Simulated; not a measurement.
# Single-point calculation of CrTe

- system: CrTe (4 atoms in the cell)
- method: DFT PBE, scalar-relativistic, plane waves, PAW, spin-polarised

The structure derives from a Materials Project entry. It belongs to a series of runs on one base structure; here: structure listed in a database for this formula (P6_3/mmc, No. 194). Figures and captions count atoms from 1; the log counts them from 0 in places.

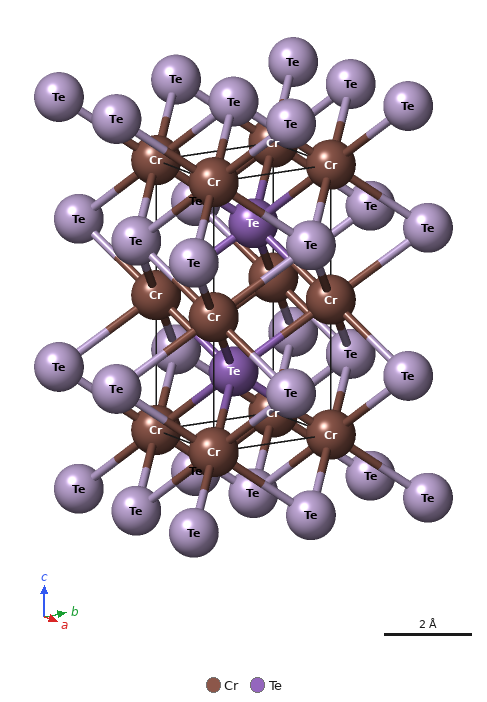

The structure as given in the input (ball-and-stick view of the cell of the calculation, seen slightly off an axis; neighbours outside the cell are drawn fainter). Near neighbours in the crystal (not all of them lie inside the picture): Cr has 6 Te at 2.86 Å; Te has 6 Cr at 2.86 Å.

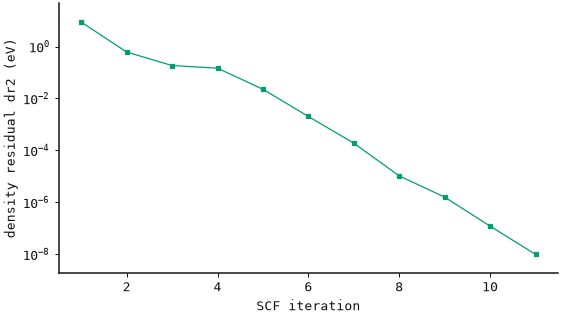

Convergence of the self-consistent field: density residual dr2 against the SCF iteration. The residual falls at every step.

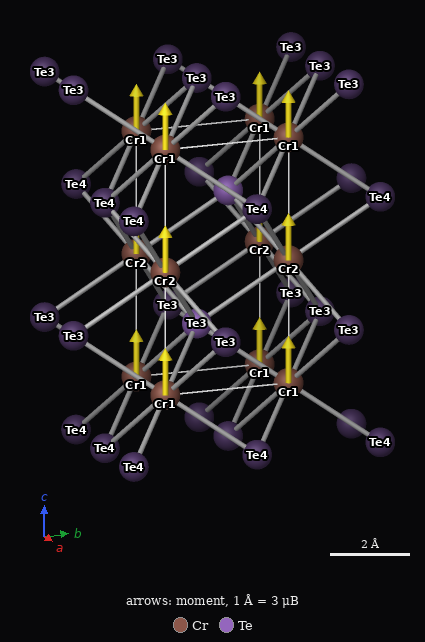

Magnetic moments of the sites as yellow arrows (ball-and-stick view of the cell of the calculation, seen slightly off an axis; neighbours outside the cell are drawn fainter; atoms are numbered from 1 in the order of the input); small moments hardly show. The run is collinear, so the axis drawn is arbitrary. Site moments: Cr1, Cr2 (3.66 μB); Te3, Te4 (−0.10 μB). They are counted near the atoms and needn't add up to the moment of the cell.

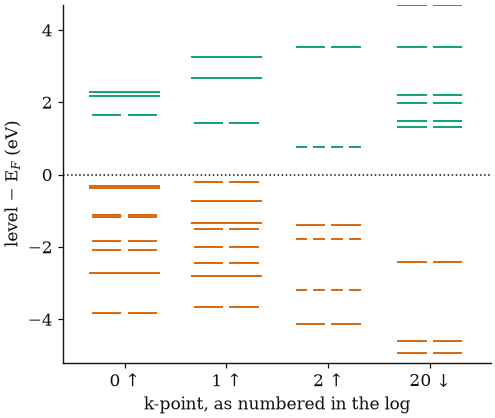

Kohn–Sham levels near the Fermi level (dotted) at the few k-points that the log prints; levels within 0.02 eV of each other stand side by side. The system is metallic on the full mesh.

The input and output of the run follow.

## The input
```yaml
crystal:
  lattice:
    - [4.1368283728, 0.0, 0.0]
    - [-2.0684141864, 3.5825984619, 0.0]
    - [0.0, 0.0, 6.329066]
  atoms:
    - { symbol: Cr, position: [0.0, 0.0, 0.0], spin: 3.0 }
    - { symbol: Cr, position: [0.0, 0.0, 0.5], spin: 3.0 }
    - { symbol: Te, position: [0.66666667, 0.33333333, 0.25] }
    - { symbol: Te, position: [0.33333333, 0.66666667, 0.75] }
basis:
  ecutwfc: 420
kpoints:
  mp_grid: { grid: [6, 6, 4] }
hamiltonian:
  xc: pbe
scf:
  occupations: { method: gaussian, width: 0.1 }
  lower_state_search: "off"
output:
  forces: true
  stress: true
  eigenvalues: true
  populations: true
magnetization:
  spin_polarized: true
```

Launch command:
```bash
dft run input.yaml --threads 1 --pin off --max-ram 2560MiB --backend cpu --events-out ev --progress --plain --runs-dir out
```

## What the program printed
```
Engine: dft, aarch64-unknown-linux-gnu
Pseudopotentials: kind: paw
Pseudopotential: Cr, paw, valence charge 14, recommended cutoff 420 eV (normal), Cr.paw
Pseudopotential: Te, paw, valence charge 16, recommended cutoff 420 eV (normal), Te.paw
Functional definition: PBE
  parameter kappa = 0.804
  parameter beta = 0.06672455060314922
  exchange = pbe_x(kappa = kappa, mu = beta*pi^2/3)
  correlation = pbe_c(beta = beta)
Crystal: 4 atoms, lattice volume = 93.801 Å³
Basis set: ecut = 420 eV, 1785 PW (Γ), exchange–correlation on 60×60×90 points (8 copies of the dense FFT grid, shifted against one another)
Bands: 40, of which v1, the nominal top of the filled ones, is band 30 counted from 1 (29 counted from 0)
Symmetry: 24 space group operations
Space group: P63/mmc (ITA 194), of the structure as read, at distance tolerance 4.5e-5 Å
Magnetic group: BNS 194.263 (UNI 1493), of the structure as read, at distance tolerance 4.5e-5 Å
k-points: 21 of 144
Non-local potential: Cr, projectors of the file, l = 0: 3, l = 1: 2, l = 2: 3, l = 3: 1
Non-local potential: Te, projectors of the file, l = 0: 2, l = 1: 2, l = 2: 2, l = 3: 2
PAW form: soft (Blöchl's): semilocal exchange-correlation on the pseudo side does not see the compensation charge
PAW one-centre angular grid: Cr, 590 points (default); XC on 64 Gauss nodes
PAW one-centre angular grid: Te, 590 points (default); XC on 64 Gauss nodes
Initial density: superposition of atomic densities (chi_scale 0.1, normalization cell)
Starting moments: Σ|m| = 6 μB on 2 of 4 sites
Initial wavefunctions: pseudopotential atomic-orbital guess
Functional: x = pbe(κ = 0.804, μ = 0.2195149727645171), c = pbe(β = 0.06672455060314922)
SCF iter   1: F=—  HF=-20716.317911 eV  |F-HF|=—  |Δ(HF+E_count)|=         —  Δρ=5.27e-2 (↑3.77e-2 ↓5.27e-2)  dr2=8.81e0  dr2_m=1.39e-1  M=6.369 μB ∫|m|=6.533 μB  β_m=0.30  ethr=3.10e-3  ⟨swp⟩=6.3  Hψ=6434  notcnv=0
preconditioner: auto → Kerker (q_TF=auto, 2.532 Å⁻¹)  [metal: Δε(μ)=0.005 eV  Ē_g=7.213 eV  σ=0.100 eV  W_gap=0.03  n_scr=22 (ndim 8)  ℏωp=18.8 eV  f_vac=0.000  D(μ)=3.63/eV (n_scr^D=22)]
spin=Collinear: Kerker preconditioning applied to the charge; magnetization (m = ρ↑ − ρ↓) channel mixes plain (no charge-response kernel on spin).
SCF iter   2: F=—  HF=-20715.141150 eV  |F-HF|=—  |Δ(HF+E_count)|=    1.18e0  Δρ=3.78e-2 (↑2.71e-2 ↓3.78e-2)  dr2=6.15e-1  dr2_m=8.16e-1  M=7.013 μB ∫|m|=7.282 μB  β_m=0.30  ethr=3.10e-3  ⟨swp⟩=2.9  Hψ=3677  notcnv=0  defer=103
Mixer restart at iter 2: flushing history
spin-set hold released at iteration 2 (the charge has settled, or the pull on large starting moments outlasts its swing): the magnetisation degrees of freedom join the quasi-Newton model from the next iteration; the mixer history was flushed
SCF iter   3: F=—  HF=-20715.201031 eV  |F-HF|=—  |Δ(HF+E_count)|=   5.99e-2  Δρ=3.02e-2 (↑2.96e-2 ↓3.02e-2)  dr2=1.86e-1  dr2_m=7.16e-1  M=7.267 μB ∫|m|=7.576 μB  β_m=0.65  ethr=1.03e-3  ⟨swp⟩=2.0  Hψ=2132  notcnv=0  defer=103
SCF iter   4: F=—  HF=-20715.461837 eV  |F-HF|=—  |Δ(HF+E_count)|=   2.61e-1  Δρ=1.03e-2 (↑2.59e-3 ↓1.03e-2)  dr2=1.47e-1  dr2_m=2.03e-2  M=7.586 μB ∫|m|=7.995 μB  β_m=0.66  ethr=3.10e-4  ⟨swp⟩=2.3  Hψ=3159  notcnv=0  defer=103
SCF iter   5: F=—  HF=-20715.465639 eV  |F-HF|=—  |Δ(HF+E_count)|=   3.80e-3  Δρ=3.79e-3 (↑3.79e-3 ↓1.61e-3)  dr2=2.27e-2  dr2_m=1.97e-3  M=7.770 μB ∫|m|=8.276 μB  β_m=0.71  ethr=2.44e-4  ⟨swp⟩=2.1  Hψ=2415  notcnv=0  defer=104
SCF iter   6: F=—  HF=-20715.463437 eV  |F-HF|=—  |Δ(HF+E_count)|=   2.20e-3  Δρ=1.64e-3 (↑1.64e-3 ↓9.10e-4)  dr2=2.03e-3  dr2_m=1.09e-3  M=7.763 μB ∫|m|=8.268 μB  β_m=0.86  ethr=3.79e-5  ⟨swp⟩=1.7  Hψ=1937  notcnv=0  defer=98
SCF iter   7: F=—  HF=-20715.464323 eV  |F-HF|=—  |Δ(HF+E_count)|=   8.86e-4  Δρ=2.71e-4 (↑2.71e-4 ↓1.81e-4)  dr2=1.90e-4  dr2_m=1.15e-5  M=7.781 μB ∫|m|=8.297 μB  β_m=0.93  ethr=3.39e-6  ⟨swp⟩=2.0  Hψ=2084  notcnv=0  defer=98
SCF iter   8: F=—  HF=-20715.464379 eV  |F-HF|=—  |Δ(HF+E_count)|=   5.63e-5  Δρ=1.00e-4 (↑7.59e-5 ↓1.00e-4)  dr2=1.04e-5  dr2_m=5.52e-6  M=7.785 μB ∫|m|=8.303 μB  β_m=0.96  ethr=3.17e-7  ⟨swp⟩=2.0  Hψ=2071  notcnv=0  defer=98
SCF iter   9: F=—  HF=-20715.464396 eV  |F-HF|=—  |Δ(HF+E_count)|=   1.70e-5  Δρ=2.63e-5 (↑1.50e-5 ↓2.63e-5)  dr2=1.59e-6  dr2_m=1.75e-7  M=7.783 μB ∫|m|=8.302 μB  β_m=0.98  ethr=1.73e-8  ⟨swp⟩=2.0  Hψ=2059  notcnv=0  defer=98
SCF iter  10: F=—  HF=-20715.464397 eV  |F-HF|=—  |Δ(HF+E_count)|=   1.23e-6  Δρ=5.19e-6 (↑4.32e-6 ↓5.19e-6)  dr2=1.21e-7  dr2_m=8.77e-10  M=7.783 μB ∫|m|=8.301 μB  β_m=0.99  ethr=2.65e-9  ⟨swp⟩=2.0  Hψ=2077  notcnv=0  defer=98
SCF iter  11: F=-20715.464397 eV  HF=-20715.464397 eV  |F-HF|=5.96e-9  |Δ(HF+E_count)|=   2.90e-8  Δρ=1.95e-6 (↑1.56e-6 ↓1.95e-6)  dr2=9.87e-9  dr2_m=1.02e-9  M=7.783 μB ∫|m|=8.301 μB  ethr=1.67e-10  ⟨swp⟩=9.8  Hψ=6239  notcnv=0
SCF 1 converged in 11 iterations: F = -20715.464397 eV  dr2 = 9.87e-9
  greatest PAW one-centre occupation: 1.000 electrons in one spin orbital (limit 2), on the Cr atom at site 0 (counted from 0), in its partial waves of l = 0
SCF converged after 11 iterations
Magnetization: 7.7829 μB (33.8914 up, 26.1086 down)
Absolute magnetization: 8.3088 μB (∫|ρ↑−ρ↓|, with the PAW one-centre terms)
Spin contamination: 0.1837 ħ² per cell (⟨S²⟩ above its minimum at these occupations)
Per-site moments (μB) at R_I (Å): [(3.6601571390433474, 1.1817975216887031), (3.6601571390433447, 1.181797521688703), (-0.10271186872169706, 1.1817975216887031), (-0.10271186872169712, 1.181797521688703)]
Free energy (F): -20715.464397 eV
Harris-Foulkes:  -20715.464397 eV  (|F-HF|=5.96e-9)
Internal energy: -20715.454403 eV  (E = F + TS)
E sigma→0 (E₀):  -20715.459400 eV
Entropy (-TS):   -0.009994 eV (-2.498 meV/atom)
Fermi energy:    11.740890 eV
--- Per-component energies (eV) ---
  E_band       = -938.517545
  E_kinetic    = 1045.920848
  E_local      = -5601.152832  (includes V_loc(G=0)·N_el)
  E_nonlocal   = -448.091858
  E_hartree    = 2940.612585
  E_xc         = -524.191321
  E_vxc        = -559.571150  (∫ρ·V_xc dr)
  E_paw        = -11727.117492  (= ΣΔE_a)
  E_vpaw       = -1256.845081  (= ΣTr[D̂ρ^β])
  E_aug_tail   = 0.000369  (compensation charges beyond the density's cutoff)
  E_ewald      = -6401.434702
  E_smearing   = -0.009994  (= −TS)
  E_closure    = 0.000000  (closes the sum)
  Σ components = -20715.464397   (vs F -20715.464397, Δ=0.00e0)
--- Forces (eV/Å), atoms counted from 1 ---
  atom   1  Cr    -0.00000000     0.00000000    -0.00000000
  atom   2  Cr    -0.00000000     0.00000000     0.00000000
  atom   3  Te    -0.00000000     0.00000000     0.00000000
  atom   4  Te     0.00000000    -0.00000000     0.00000000
  max |Σ_I F_I| component: 1.16e-18 eV/Å
--- Stress (GPa, compression-positive) ---
       -0.451815       0.000000       0.000000
        0.000000      -0.451815       0.000000
        0.000000       0.000000      -0.600805
  P = ⅓ Tr σ = -0.5015 GPa (-5.015 kbar)
--- Band table (eV; the first three rows and the last of 42) ---
  k-point 0 ↑: bands = ["-61.1776", "-61.1738", "-32.5957", "-32.5727", "-32.5727", "-32.5678", "-32.5678", "-32.5427", "-25.5278", "-25.5278", "-25.5266", "-25.5266", "-25.5242", "-25.5242", "-25.5189", "-25.5189", "-25.5098", "-25.5087", "-1.3124", "0.3230", "5.4157", "7.9107", "7.9107", "9.0298", "9.6491", "9.6491", "9.9061", "9.9061", "10.5811", "10.5811", "10.6174", "10.6174", "11.3680", "11.4375", "13.3911", "13.3911", "13.9228", "14.0329", "16.4917", "16.4917"]
  k-point 1 ↑: bands = ["-61.1771", "-61.1744", "-32.5879", "-32.5720", "-32.5720", "-32.5685", "-32.5685", "-32.5505", "-25.5276", "-25.5276", "-25.5268", "-25.5268", "-25.5234", "-25.5234", "-25.5197", "-25.5197", "-25.5096", "-25.5088", "-1.1367", "-0.0172", "6.0838", "8.0780", "8.0780", "8.9299", "9.3038", "9.3038", "9.7396", "9.7396", "10.2409", "10.2409", "10.3971", "11.0166", "11.5442", "11.5442", "13.1742", "13.1742", "14.4026", "15.0028", "16.5721", "16.5721"]
  k-point 2 ↑: bands = ["-61.1757", "-61.1757", "-32.5702", "-32.5702", "-32.5702", "-32.5702", "-32.5692", "-32.5692", "-25.5272", "-25.5272", "-25.5272", "-25.5272", "-25.5215", "-25.5215", "-25.5215", "-25.5215", "-25.5092", "-25.5092", "-0.6493", "-0.6493", "7.6209", "7.6209", "8.5635", "8.5635", "8.5635", "8.5635", "9.9727", "9.9727", "9.9727", "9.9727", "10.3337", "10.3337", "12.5169", "12.5169", "12.5169", "12.5169", "15.2588", "15.2588", "16.9345", "16.9345"]
  k-point 20 ↓: bands = ["-57.5002", "-57.5002", "-28.9591", "-28.9591", "-28.9368", "-28.9368", "-28.9354", "-28.9354", "-25.5457", "-25.5457", "-25.5452", "-25.5452", "-25.5389", "-25.5389", "-25.5386", "-25.5386", "-25.5298", "-25.5298", "0.2462", "0.2462", "6.8108", "6.8108", "7.1298", "7.1298", "9.3342", "9.3342", "13.0456", "13.0456", "13.2164", "13.2164", "13.7091", "13.7091", "13.9389", "13.9389", "15.2752", "15.2752", "16.4273", "16.4273", "17.1465", "17.1465"]
--- Löwdin populations: 4 sites ---
  site symbol       q [e]    m [muB]
     0     Cr     13.5368     4.0058
     1     Cr     13.5368     4.0058
     2     Te     16.3273    -0.1633
     3     Te     16.3273    -0.1633
  spilling = 0.004531 (of n_electrons = 60.000000)
```

## File populations.tsv
```
# site	symbol	l	j	q_up	q_dn
# orbitals = lowdin
# n_electrons = 60.000000
# spilling = 0.004531
0	Cr	0_3S	-	0.997935	0.998170
0	Cr	0_4S	-	0.325084	0.239664
0	Cr	1_3P	-	2.998518	2.998566
0	Cr	2_3D	-	4.449740	0.529082
1	Cr	0_3S	-	0.997935	0.998170
1	Cr	0_4S	-	0.325084	0.239664
1	Cr	1_3P	-	2.998518	2.998566
1	Cr	2_3D	-	4.449740	0.529082
2	Te	0_5S	-	0.918207	0.876691
2	Te	1_5P	-	2.164352	2.370195
2	Te	2_4D	-	4.999439	4.998424
3	Te	0_5S	-	0.918207	0.876691
3	Te	1_5P	-	2.164352	2.370195
3	Te	2_4D	-	4.999439	4.998424
```

## Summary

| quantity | value |
| --- | --- |
| outcome | converged |
| space group (tolerance 0.01 Å) | P6₃/mmc (194) |
| electrons treated | 60 |
| free energy | −20715.4644 eV |
| Fermi energy | 11.741 eV |
| gap on the k-point mesh | none (metallic) |
| net moment of the cell | 7.78 μB |
| integrated absolute moment | 8.31 μB |
| pressure | −0.50 GPa |
| largest force (length of the vector) | under 0.001 eV/Å |
| hardware | 1 thread of Arm Neoverse V1, 24 GiB of memory available, shared host |
| wall time | 12 s |
| peak memory | 0.42 GiB |
